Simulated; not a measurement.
## Run report: C2H6AlCl, single-point calculation

- system: C2H6AlCl, multiplicity 3
- method: UKS PBE0-D4/def2-TZVP

The geometry comes from this level: PBE-D4/def2-SVP.

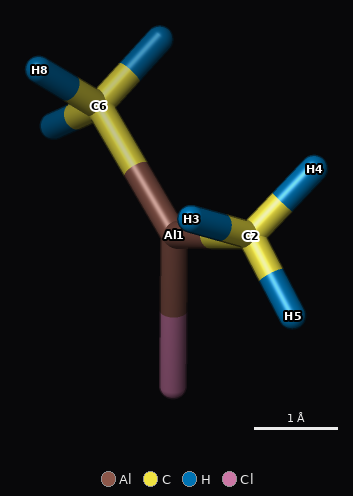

**Figure 1.** The structure as given in the input (stick view, seen at a tilt; atoms are numbered from 1 in the order of the input). Sticks mark near contacts.

## Key numbers

```csv
quantity,value
outcome,converged
total energy,−21280.1844 eV
mean-field energy,−21280.0330 eV
dispersion energy,−0.1513 eV
⟨S²⟩,2.006
SCF solution under orbital rotations,stable
HOMO (either spin),−2.68 eV
LUMO (either spin),−6.38 eV
hardware,"4 threads of Arm Neoverse V1, 95 GiB of memory available, shared host"
wall time,4.2 s (CPU time 15 s)
peak memory,0.48 GiB
```

## The input
```yaml
crystal:
  periodic: [false, false, false]
  atoms:
    - {symbol: Al, position_ang: [-0.320995, -0.548957, -0.001108]}
    - {symbol: C, position_ang: [1.634524, -0.639120, -0.001824]}
    - {symbol: H, position_ang: [2.046122, -0.188134, 0.927157]}
    - {symbol: H, position_ang: [2.058061, -0.056379, -0.848056]}
    - {symbol: H, position_ang: [2.013798, -1.677834, -0.073600]}
    - {symbol: C, position_ang: [-1.357700, 1.111603, 0.005474]}
    - {symbol: H, position_ang: [-1.195662, 1.674739, -0.939313]}
    - {symbol: H, position_ang: [-1.032286, 1.781362, 0.830294]}
    - {symbol: H, position_ang: [-2.446312, 0.933919, 0.112018]}
    - {symbol: Cl, position_ang: [-1.399560, -2.391199, -0.011031]}
basis:
  gaussian: {orbitals: def2-TZVP}
magnetization: {spin_polarized: true, initial_magnetization: 2}
hamiltonian: {xc: pbe0, dispersion: d4}
scf: {omitted_lower_state_checks: [starts]}
output: {orbitals: {seedname: orbitals}}
```

Launched with:
```bash
dft run in.yaml --threads 4 --pin off --events-out ev --progress --plain --max-ram 3916MiB
```

## The program's output
```
Functional definition: PBE0
  name "PBE0"
  cite "Adamo & Barone, J. Chem. Phys. 110, 6158 (1999) doi:10.1063/1.478522"
  cite "Perdew, Burke & Ernzerhof, Phys. Rev. Lett. 77, 3865 (1996) doi:10.1103/PhysRevLett.77.3865"
  parent pbe
  parameter a = 0.25
  parameter kappa = 0.804
  parameter beta = 0.06672455060314922
  exchange = (1 - a)*pbe_x(kappa = kappa, mu = beta*pi^2/3) + a*exact_x
  correlation = pbe_c(beta = beta)
these checks for a lower state are left out or cut short: starts
1171 factors; their error is unknown
mean field evaluation 1: about -21263.2735 eV, gradient 5.4e1 eV
mean field evaluation 2: about -21238.8640 eV, gradient 8.0e1 eV
mean field evaluation 4: about -21278.4283 eV, gradient 1.6e1 eV
mean field evaluation 8: about -21279.9908 eV, gradient 3.7e-1 eV
mean field evaluation 16: about -21280.0330 eV, gradient 1.1e-3 eV
mean field -21280.03300677 eV, -782.0267888745 hartree, gradient 1.3e-5 eV, S^2 2.006352; 0 other end points of the search recorded, 0 dependent functions left out
reference -21280.03304239 eV, -782.0267901832 hartree; 25, 23 occupied and 147, 149 virtual orbitals, 1171 factors
Total energy: -21280.18436865 eV, -782.0323513208 hartree
Checks for a lower state left out: starts
```

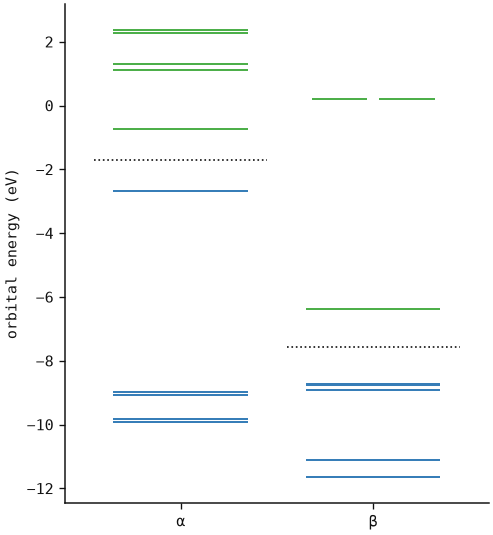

**Figure 2.** Orbital energies near the frontier for α and β spins; the dotted line parts filled from empty levels, and levels within 0.02 eV of each other stand side by side. α: highest filled −2.68 eV, lowest empty −0.73 eV, 1.95 eV apart; β: highest filled −8.73 eV, lowest empty −6.38 eV, 2.35 eV apart.
